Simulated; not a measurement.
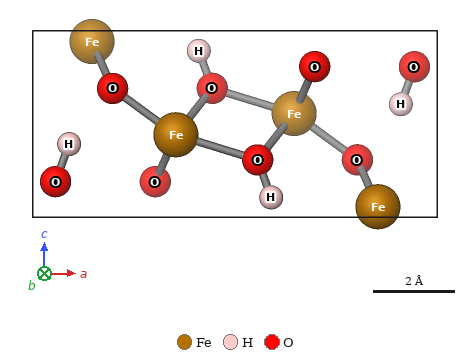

Fig. 1: The input geometry (ball-and-stick view of the cell of the calculation, along the b axis). An atom can appear more than once, as a periodic image.

Run report: FeHO2, single-point calculation

- system: FeHO2 (Pnma, 16 atoms in the cell)
- method: DFT PBE+U, scalar-relativistic, plane waves, PAW, Ueff = 4 eV on Fe d, spin-polarised

The structure derives from an entry of the Crystallography Open Database.

The input
```yaml
crystal:
  lattice:
    - [10.1002502328, 0.0, 0.0]
    - [0.0, 3.0660442158, 0.0]
    - [0.0, 0.0, 4.6596105831]
  atoms:
    - { symbol: Fe, position: [0.8537007763, 0.25, 0.057008291], spin: 4.24 }
    - { symbol: Fe, position: [0.1462992232, 0.75, 0.9429917062], spin: -4.24 }
    - { symbol: Fe, position: [0.6462992232, 0.75, 0.5570082938], spin: -4.24 }
    - { symbol: Fe, position: [0.3537007763, 0.25, 0.442991709], spin: 4.24 }
    - { symbol: H, position: [0.0896091132, 0.25, 0.3931735043] }
    - { symbol: H, position: [0.9103908822, 0.75, 0.6068265019] }
    - { symbol: H, position: [0.4103908822, 0.75, 0.8931734981] }
    - { symbol: H, position: [0.5896091132, 0.25, 0.1068264957] }
    - { symbol: O, position: [0.1972037753, 0.25, 0.6913845693] }
    - { symbol: O, position: [0.8027962277, 0.75, 0.3086154355] }
    - { symbol: O, position: [0.3027962277, 0.75, 0.1913845645] }
    - { symbol: O, position: [0.6972037753, 0.25, 0.8086154307] }
    - { symbol: O, position: [0.0560912671, 0.25, 0.1918669495] }
    - { symbol: O, position: [0.943908735, 0.75, 0.8081330505] }
    - { symbol: O, position: [0.443908735, 0.75, 0.6918669495] }
    - { symbol: O, position: [0.5560912671, 0.25, 0.3081330505] }
basis:
  ecutwfc: 420
  ecutrho_ratio: 4
kpoints:
  mp_grid: { grid: [2, 6, 4] }
  band_path: { path: [VBM, CBM], npoints: 2 }
hamiltonian:
  xc: pbe
  hubbard: { sites: [{ species: Fe, l: d, u_eff: 4.0 }] }
scf:
  occupations: { method: gaussian, width: 0.05 }
  lower_state_search: "off"
output:
  forces: true
  stress: true
  eigenvalues: true
  populations: true
  hubbard: { sites: [{ species: Fe, l: d }] }
magnetization:
  spin_polarized: true
checkpoint:
  read: start.run
  write: ck
  compress: false
  write_wavefunctions: false
  write_every: 100000
```

Command:
```bash
dft run input.yaml --threads 8 --pin off --max-ram 22528MiB --backend cpu --events-out ev --progress --plain --runs-dir out
```

What the program printed
```
Fe: projections on atomic orbitals take those of the free atom [Ne] 3s2 3p6 3d6 4s2, of charge +0.00 (hamiltonian.pseudopotentials.projection_atoms); the dataset's partial waves leave at most 1.1e-6 of an orbital's norm unspanned inside its sphere
H: projections on atomic orbitals take those of the free atom 1s1, of charge +0.00 (hamiltonian.pseudopotentials.projection_atoms); the dataset's partial waves leave at most 1.2e-11 of an orbital's norm unspanned inside its sphere
O: projections on atomic orbitals take those of the free atom [He] 2s2 2p4, of charge +0.00 (hamiltonian.pseudopotentials.projection_atoms); the dataset's partial waves leave at most 1.9e-8 of an orbital's norm unspanned inside its sphere
Engine: dft, x86_64-unknown-linux-gnu
Pseudopotentials: kind: paw
Pseudopotential: Fe, paw, valence charge 16, recommended cutoff 420 eV (normal), Fe.paw
Pseudopotential: H, paw, valence charge 1, recommended cutoff 420 eV (normal), H.paw
Pseudopotential: O, paw, valence charge 6, recommended cutoff 420 eV (normal), O.paw
Functional definition: PBE
  parameter kappa = 0.804
  parameter beta = 0.06672455060314922
  exchange = pbe_x(kappa = kappa, mu = beta*pi^2/3)
  correlation = pbe_c(beta = beta)
Crystal: 16 atoms, lattice volume = 144.298 Å³
Basis set: ecut = 420 eV, 2817 PW (Γ), exchange–correlation on 144×48×64 points (8 copies of the dense FFT grid, shifted against one another)
Bands: 83, of which v1, the nominal top of the filled ones, is band 58 counted from 1 (57 counted from 0)
Symmetry: 4 space group operations
Space group: Pmc21 (ITA 26), of the structure as read, at distance tolerance 5.2e-5 Å
Magnetic group: BNS 62.443 (UNI 541), of the structure as read, at distance tolerance 5.2e-5 Å
k-points: 24 of 48
Non-local potential: Fe, projectors of the file, l = 0: 3, l = 1: 2, l = 2: 3, l = 3: 1
Non-local potential: H, projectors of the file, l = 0: 2, l = 1: 1
Non-local potential: O, projectors of the file, l = 0: 2, l = 1: 2, l = 2: 1
PAW form: soft (Blöchl's): semilocal exchange-correlation on the pseudo side does not see the compensation charge
PAW one-centre angular grid: Fe, 590 points (default); XC on 64 Gauss nodes
PAW one-centre angular grid: H, 110 points (default); XC on 64 Gauss nodes
PAW one-centre angular grid: O, 110 points (default); XC on 64 Gauss nodes
Initial density: read from a saved state, or passed on in memory by an earlier SCF of this step, an earlier step, the calling program or the single point that the run made first
Starting moments: Σ|m| = 16.96 μB on 4 of 16 sites; this step starts from the density that it was given
Initial wavefunctions: pseudopotential atomic-orbital guess
Functional: x = pbe(κ = 0.804, μ = 0.2195149727645171), c = pbe(β = 0.06672455060314922)
iter 1 solved again at ethr=1.31e-7 eV; its pass at ethr=3.10e-3 eV (dr2=1.52e-4 eV) is discarded
SCF iter   1: F=—  HF=-22517.226782 eV  |F-HF|=—  |Δ(HF+E_count)|=         —  Δρ=4.49e-7 (↑4.49e-7 ↓4.36e-7)  dr2=4.70e-10  dr2_m=3.92e-11  M=0.000 μB ∫|m|=17.846 μB  β_m=0.30  ethr=1.31e-7  ⟨swp⟩=3.6  Hψ=25127  notcnv=0
eigensolver tolerance schedule: the retry pair's looser diagonalisation over-reported the residual by 322448.12 of it (diagonalisation noise at an unbounded share of the residual, at the tolerance the schedule requests for it); recorded, not acted on — ethr = c·dr2/N_el stays at c = 1.0e-1
preconditioner: auto → Resta (q_TF=auto, 2.631 Å⁻¹)  ε∞=5.0  [insulator: Δε(μ)=1.894 eV  Ē_g=14.161 eV  σ=0.050 eV  W_gap=1.00  n_scr=44 (ndim 8)  ℏωp=28.3 eV  f_vac=0.067  D(μ)=0.00/eV (n_scr^D=0)  ε∞_Penn≈5.0]
spin=Collinear: Resta preconditioning applied to the charge; magnetization (m = ρ↑ − ρ↓) channel mixes plain (no charge-response kernel on spin).
SCF iter   2: F=—  HF=-22517.226779 eV  |F-HF|=—  |Δ(HF+E_count)|=   3.16e-6  Δρ=1.89e-7 (↑1.89e-7 ↓1.86e-7)  dr2=1.11e-10  dr2_m=6.43e-12  M=0.000 μB ∫|m|=17.846 μB  β_m=0.26  ethr=1.00e-12  ⟨swp⟩=7.8  Hψ=15703  notcnv=0
SCF iter   3: F=-22517.226779 eV  HF=-22517.226779 eV  |F-HF|=2.91e-11  |Δ(HF+E_count)|=  1.09e-11  Δρ=1.21e-7 (↑1.21e-7 ↓1.19e-7)  dr2=3.92e-11  dr2_m=3.11e-12  M=0.000 μB ∫|m|=17.846 μB  ethr=1.00e-12  ⟨swp⟩=1.0  Hψ=8160  notcnv=0
SCF 1 converged in 3 iterations: F = -22517.226779 eV  dr2 = 3.92e-11
  greatest PAW one-centre occupation: 1.002 electrons in one spin orbital (limit 2), on the Fe atom at site 2 (counted from 0), in its partial waves of l = 1
NSCF: frozen V_eff on 64 k-points
NSCF: frozen V_eff on 64 k-points
NSCF: frozen V_eff on 17 k-points
NSCF: frozen V_eff on 7 k-points
NSCF: frozen V_eff on 7 k-points
NSCF: frozen V_eff on 7 k-points
NSCF: frozen V_eff on 7 k-points
NSCF: frozen V_eff on 3 k-points
NSCF: frozen V_eff on 3 k-points
SCF converged after 3 iterations
Magnetization: 0.0000 μB (58.0000 up, 58.0000 down)
Absolute magnetization: 17.8584 μB (∫|ρ↑−ρ↓|, with the PAW one-centre terms)
Spin contamination: 9.5636 ħ² per cell (⟨S²⟩ above its minimum at these occupations)
Per-site moments (μB) at R_I (Å): [(3.8520123686095613, 0.8081305212588918), (-3.852012401447, 0.8081305307531464), (-3.8520124014470007, 0.8081305307531466), (3.85201236860956, 0.8081305212588918), (0.0003173006750767525, 0.41135815690203426), (-0.00031730543772745144, 0.4113581551691742), (-0.00031730543772745746, 0.4113581551691741), (0.00031730067507641384, 0.41135815690203414), (-0.0846934747814495, 0.7276657503232797), (0.08469348089088569, 0.7276657329362101), (0.08469348089088605, 0.7276657329362104), (-0.08469347478144963, 0.7276657503232797), (-0.036283771421946706, 0.41135815690203426), (0.03628378009349845, 0.4113581551691742), (0.03628378009349847, 0.4113581551691741), (-0.03628377142194686, 0.41135815690203414)]
Free energy (F): -22517.226779 eV
Harris-Foulkes:  -22517.226779 eV  (|F-HF|=2.91e-11)
Internal energy: -22517.226779 eV  (E = F + TS)
E sigma→0 (E₀):  -22517.226779 eV
Fermi energy:    8.614275 eV
--- Per-component energies (eV) ---
  E_band       = -1695.560337
  E_kinetic    = 2787.162562
  E_local      = -14776.228023  (includes V_loc(G=0)·N_el)
  E_nonlocal   = 1291.400899
  E_hartree    = 5947.733411
  E_xc         = -1080.732462
  E_vxc        = -1383.944702  (∫ρ·V_xc dr)
  E_hubbard    = 5.484404  (on-site DFT+U / exact-exchange correction)
  E_vhub       = -35.486311  (the Hubbard potential's part of the band-sum identity)
  E_paw        = -6731.529763  (= ΣΔE_a)
  E_vpaw       = -1473.949470  (= ΣTr[D̂ρ^β])
  E_aug_tail   = 0.018207  (compensation charges beyond the density's cutoff)
  E_ewald      = -9960.536014
  E_smearing   = -0.000000  (= −TS)
  E_closure    = 0.000000  (closes the sum)
  Σ components = -22517.226779   (vs F -22517.226779, Δ=0.00e0)
--- Forces (eV/Å), atoms counted from 1 ---
  atom   1  Fe    -0.00195088     0.00000000    -0.00114172
  atom   2  Fe     0.00195107    -0.00000000     0.00114220
  atom   3  Fe     0.00195107     0.00000000    -0.00114220
  atom   4  Fe    -0.00195088    -0.00000000     0.00114172
  atom   5  H      0.00021351    -0.00000000    -0.00033296
  atom   6  H     -0.00021347     0.00000000     0.00033251
  atom   7  H     -0.00021347    -0.00000000    -0.00033251
  atom   8  H      0.00021351     0.00000000     0.00033296
  atom   9  O      0.00012301     0.00000000    -0.00224073
  atom  10  O     -0.00012311    -0.00000000     0.00224060
  atom  11  O     -0.00012311     0.00000000    -0.00224060
  atom  12  O      0.00012301    -0.00000000     0.00224073
  atom  13  O      0.00170365    -0.00000000     0.00155726
  atom  14  O     -0.00170377     0.00000000    -0.00155689
  atom  15  O     -0.00170377    -0.00000000     0.00155689
  atom  16  O      0.00170365     0.00000000    -0.00155726
  max |Σ_I F_I| component: 2.91e-8 eV/Å
--- Stress (GPa, compression-positive) ---
        0.012503      -0.000000       0.000000
       -0.000000       0.025181       0.000000
        0.000000       0.000000       0.001479
  P = ⅓ Tr σ = 0.0131 GPa (0.131 kbar)
--- Band table (eV; the first three rows and the last of 48) ---
  k-point 0 ↑: bands = ["-83.4119", "-83.4119", "-78.4603", "-78.4603", "-49.4204", "-49.4204", "-49.3362", "-49.3362", "-49.3347", "-49.3347", "-44.5536", "-44.5536", "-44.5257", "-44.5257", "-44.5055", "-44.5055", "-11.6465", "-11.4109", "-10.9047", "-10.7026", "-9.6179", "-9.5102", "-9.2259", "-9.2147", "-0.5612", "-0.2660", "0.1951", "0.4511", "0.7312", "0.7322", "0.8344", "1.1048", "1.3278", "1.4572", "1.4602", "1.8880", "2.4213", "2.7855", "3.3478", "3.8587", "3.8877", "4.3077", "4.4433", "4.6443", "4.8969", "5.0245", "5.0607", "5.3533", "5.6016", "5.8852", "5.9752", "6.1953", "6.4461", "6.6302", "6.7751", "6.9280", "7.3883", "7.6673", "9.5613", "9.5783", "9.9507", "10.0590", "10.0631", "10.1236", "10.5705", "10.9087", "10.9277", "10.9609", "12.0858", "14.4218", "14.7631", "16.2797", "17.2979", "17.8981", "18.1212", "18.5453", "19.4371", "19.6230", "19.8897", "20.1872", "20.2504", "20.7419", "21.2106"]
  k-point 1 ↑: bands = ["-83.4119", "-83.4119", "-78.4604", "-78.4604", "-49.4204", "-49.4204", "-49.3362", "-49.3362", "-49.3347", "-49.3347", "-44.5536", "-44.5536", "-44.5257", "-44.5257", "-44.5055", "-44.5055", "-11.5056", "-11.3191", "-10.8658", "-10.7497", "-9.6893", "-9.5564", "-9.3654", "-9.3242", "-0.2946", "-0.0380", "0.1506", "0.3649", "0.7149", "0.7157", "0.8556", "1.0784", "1.4484", "1.4640", "1.4731", "1.8673", "2.2120", "2.6049", "3.1468", "3.7310", "3.7887", "4.5206", "4.5711", "4.7141", "4.8281", "4.9721", "5.2501", "5.5526", "5.6883", "5.7773", "6.1061", "6.1522", "6.4477", "6.5838", "6.6877", "7.1001", "7.3155", "7.5632", "9.6101", "9.6184", "9.9340", "10.0502", "10.0775", "10.1509", "10.6096", "10.7589", "10.8744", "10.9211", "12.9973", "14.7856", "15.0663", "15.9557", "16.8394", "17.0117", "17.6717", "18.2775", "18.9363", "19.3570", "19.9325", "20.3726", "20.7618", "20.8642", "21.1410"]
  k-point 2 ↑: bands = ["-83.4119", "-83.4119", "-78.4604", "-78.4604", "-49.4204", "-49.4204", "-49.3362", "-49.3362", "-49.3347", "-49.3347", "-44.5536", "-44.5536", "-44.5257", "-44.5257", "-44.5055", "-44.5055", "-11.2562", "-11.2447", "-10.8725", "-10.8407", "-9.6996", "-9.6481", "-9.4937", "-9.4585", "-0.0124", "0.1747", "0.2124", "0.2382", "0.6985", "0.6995", "0.9755", "1.0354", "1.4430", "1.4650", "1.5286", "1.6393", "2.3181", "2.3776", "3.2322", "3.2458", "3.6279", "4.5212", "4.6678", "4.7689", "4.8817", "5.4288", "5.4398", "5.5225", "5.5408", "5.7685", "5.8865", "6.3099", "6.3678", "6.5515", "6.9582", "7.2309", "7.2356", "7.4517", "9.6536", "9.6706", "9.9179", "10.0418", "10.0671", "10.1600", "10.6266", "10.6779", "10.8213", "10.8803", "14.5858", "14.6826", "15.6521", "15.8606", "16.0744", "16.2192", "17.0554", "17.0623", "19.3876", "19.3892", "20.1523", "20.1873", "20.5370", "20.7623", "21.4055"]
  k-point 23 ↓: bands = ["-83.4104", "-83.4104", "-78.4585", "-78.4585", "-49.4177", "-49.4177", "-49.3583", "-49.3583", "-49.3344", "-49.3344", "-44.5497", "-44.5497", "-44.5371", "-44.5371", "-44.5231", "-44.5231", "-10.9164", "-10.9164", "-10.7325", "-10.7325", "-9.4220", "-9.4220", "-9.2182", "-9.2182", "-0.0002", "-0.0002", "0.4531", "0.4531", "0.8786", "0.8786", "1.1150", "1.1150", "1.4809", "1.4809", "2.0390", "2.0390", "2.4316", "2.4316", "3.0486", "3.0486", "3.3757", "3.3757", "4.1056", "4.1056", "4.3081", "4.3081", "4.8002", "4.8002", "4.8350", "4.8350", "6.0407", "6.0407", "6.3247", "6.3247", "6.5592", "6.5592", "6.7808", "6.7808", "9.8225", "9.8225", "9.8875", "9.8875", "10.0711", "10.0711", "10.5221", "10.5221", "10.7678", "10.7678", "16.7842", "16.7842", "16.9939", "16.9939", "17.4928", "17.4928", "17.9919", "17.9919", "19.7017", "19.7017", "19.8617", "19.8617", "19.9979", "19.9979", "20.3085"]
Occupation matrices written to [file]
--- Löwdin populations: 16 sites ---
  site symbol       q [e]    m [muB]
     0     Fe     14.3697     4.0792
     1     Fe     14.3697    -4.0792
     2     Fe     14.3697    -4.0792
     3     Fe     14.3697     4.0792
     4      H      0.6387     0.0007
     5      H      0.6387    -0.0007
     6      H      0.6387    -0.0007
     7      H      0.6387     0.0007
     8      O      6.9374    -0.1297
     9      O      6.9374     0.1297
    10      O      6.9374     0.1297
    11      O      6.9374    -0.1297
    12      O      6.8708    -0.1077
    13      O      6.8708     0.1077
    14      O      6.8708     0.1077
    15      O      6.8708    -0.1077
  spilling = 0.006324 (of n_electrons = 116.000000)
--- Occupation matrices: 4 shells (run DFT+U table (all-electron-ortho-atomic); ε = 4.79e-5) ---
  Fe0 d_3D: site group Cs (m)
  Fe0 d_3D up     Tr n = 4.9697  λ = 0.989 0.991 0.996 0.997 0.997  [x2-y2 0.51 A'(1.00) | yz 0.84 A''(1.00) | xy 0.84 A''(1.00) | xz 0.37 A'(1.00) | z2 0.67 A'(1.00)]
  Fe0 d_3D dn     Tr n = 0.8372  λ = 0.074 0.100 0.108 0.276 0.281  [z2 0.54 A'(1.00) | z2 0.46 A'(1.00) | xy 0.80 A''(1.00) | xz 0.54 A'(1.00) | yz 0.80 A''(1.00)]
  Fe1 d_3D: site group Cs (m)
  Fe1 d_3D up     Tr n = 0.8372  λ = 0.074 0.100 0.108 0.276 0.281  [z2 0.54 A'(1.00) | z2 0.46 A'(1.00) | xy 0.80 A''(1.00) | xz 0.54 A'(1.00) | yz 0.80 A''(1.00)]
  Fe1 d_3D dn     Tr n = 4.9697  λ = 0.989 0.991 0.996 0.997 0.997  [x2-y2 0.51 A'(1.00) | yz 0.84 A''(1.00) | xy 0.84 A''(1.00) | xz 0.37 A'(1.00) | z2 0.67 A'(1.00)]
  Fe2 d_3D: site group Cs (m)
  Fe2 d_3D up     Tr n = 0.8372  λ = 0.074 0.100 0.108 0.276 0.281  [z2 0.54 A'(1.00) | z2 0.46 A'(1.00) | xy 0.80 A''(1.00) | xz 0.54 A'(1.00) | yz 0.80 A''(1.00)]
  Fe2 d_3D dn     Tr n = 4.9697  λ = 0.989 0.991 0.996 0.997 0.997  [x2-y2 0.51 A'(1.00) | yz 0.84 A''(1.00) | xy 0.84 A''(1.00) | xz 0.37 A'(1.00) | z2 0.67 A'(1.00)]
  Fe3 d_3D: site group Cs (m)
  Fe3 d_3D up     Tr n = 4.9697  λ = 0.989 0.991 0.996 0.997 0.997  [x2-y2 0.51 A'(1.00) | yz 0.84 A''(1.00) | xy 0.84 A''(1.00) | xz 0.37 A'(1.00) | z2 0.67 A'(1.00)]
  Fe3 d_3D dn     Tr n = 0.8372  λ = 0.074 0.100 0.108 0.276 0.281  [z2 0.54 A'(1.00) | z2 0.46 A'(1.00) | xy 0.80 A''(1.00) | xz 0.54 A'(1.00) | yz 0.80 A''(1.00)]
  Tr n, λ and their labels are of the run-group-symmetrised matrices; stabiliser: 8 of 16 elements of G0×{1,Θ} (closed), max defect 1.0e-8 at τ = 1.0e-5
```

File populations.tsv
```
# site	symbol	l	j	q_up	q_dn
# orbitals = lowdin
# n_electrons = 116.000000
# spilling = 0.006324
# projection_atom_Fe: [Ne] 3s2 3p6 3d6 4s2
# projection_atom_H: 1s1
# projection_atom_O: [He] 2s2 2p4
0	Fe	0_3S	-	0.995688	0.996278
0	Fe	0_4S	-	0.255675	0.236980
0	Fe	1_3P	-	2.998458	2.998731
0	Fe	2_3D	-	4.974658	0.913276
1	Fe	0_3S	-	0.996278	0.995688
1	Fe	0_4S	-	0.236980	0.255675
1	Fe	1_3P	-	2.998731	2.998458
1	Fe	2_3D	-	0.913276	4.974658
2	Fe	0_3S	-	0.996278	0.995688
2	Fe	0_4S	-	0.236980	0.255675
2	Fe	1_3P	-	2.998731	2.998458
2	Fe	2_3D	-	0.913276	4.974658
3	Fe	0_3S	-	0.995688	0.996278
3	Fe	0_4S	-	0.255675	0.236980
3	Fe	1_3P	-	2.998458	2.998731
3	Fe	2_3D	-	4.974658	0.913276
4	H	0_1S	-	0.319705	0.319035
5	H	0_1S	-	0.319035	0.319705
6	H	0_1S	-	0.319035	0.319705
7	H	0_1S	-	0.319705	0.319035
8	O	0_2S	-	0.918095	0.926864
8	O	1_2P	-	2.485746	2.606657
9	O	0_2S	-	0.926864	0.918095
9	O	1_2P	-	2.606657	2.485746
10	O	0_2S	-	0.926864	0.918095
10	O	1_2P	-	2.606657	2.485746
11	O	0_2S	-	0.918095	0.926864
11	O	1_2P	-	2.485746	2.606657
12	O	0_2S	-	0.863186	0.870395
12	O	1_2P	-	2.518365	2.618818
13	O	0_2S	-	0.870395	0.863186
13	O	1_2P	-	2.618818	2.518365
14	O	0_2S	-	0.870395	0.863186
14	O	1_2P	-	2.618818	2.518365
15	O	0_2S	-	0.863186	0.870395
15	O	1_2P	-	2.518365	2.618818
```

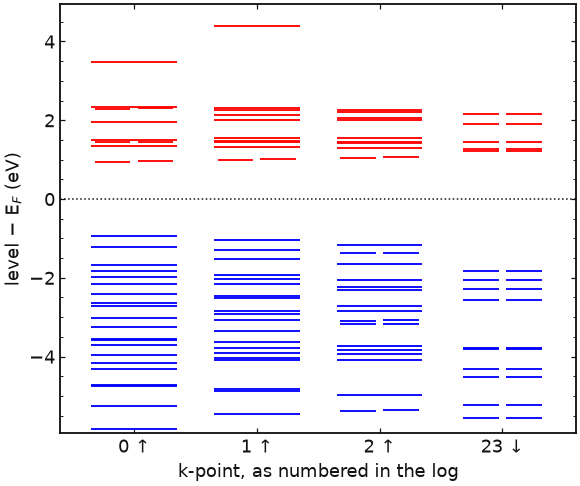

Fig. 2: Kohn–Sham levels near the Fermi level (dotted) at the few k-points that the log prints; levels within 0.02 eV of each other stand side by side. Among these points the highest filled and lowest empty levels are 1.89 eV apart, which is the gap on the mesh.

Key numbers

| quantity | value |
| --- | --- |
| outcome | converged |
| space group (tolerance 0.01 Å) | Pnma (62) |
| electrons treated | 116 |
| free energy | −22517.2268 eV |
| Fermi energy | 8.614 eV |
| gap on the k-point mesh | 1.89 eV |
| gap on the band path | 1.89 eV |
| net moment of the cell | 0.00 μB |
| integrated absolute moment | 17.86 μB |
| pressure | 0.01 GPa |
| largest force (length of the vector) | 0.002 eV/Å |
| hardware | 8 threads of Intel Xeon (Sapphire Rapids), 64 GiB of memory available, shared host |
| wall time | 25 s (CPU time 3.1 min) |
| peak memory | 1.9 GiB |

Warnings of the run: the state was not tested for a lower one.
